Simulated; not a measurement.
# Bi on the Sr site in SrO: how the atoms around it move

Bi on the Sr site in SrO, a crystal with space group Fm3̄m: charge state −1, in a supercell of 54 atoms. The atoms were relaxed with r²SCAN.

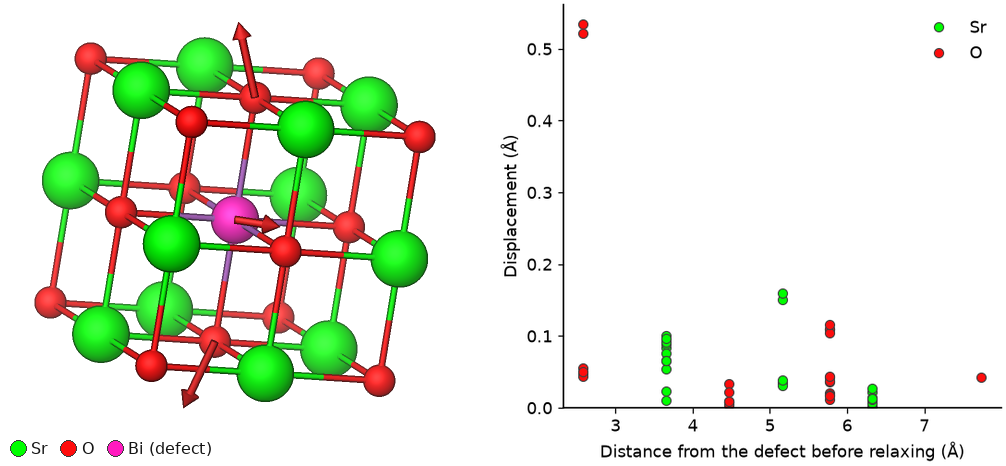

Left: the surroundings of the defect before relaxing, with arrows 3 times as long as the displacements. Right: how far each other atom moves.

The nearest neighbours of the Bi atom are six O. Some of them move toward it and others away: O from 2.58 Å to 2.38–3.14 Å. Bi itself leaves the site's centre by 0.33 Å. The largest displacement of another atom is 0.53 Å; beyond 5.5 Å, half the shortest distance between a defect and its periodic image, no atom moves by more than 0.12 Å.

Cost of the run (relaxation of atoms, r2SCAN, Sr26BiO27, 54 atoms, charge -1, k-mesh 1×1×1, cutoff 500 eV): 6.1 min of wall time on 4 threads of Intel Xeon Platinum 8259CL at 2.50GHz (Skylake/Cascade Lake), shared host.
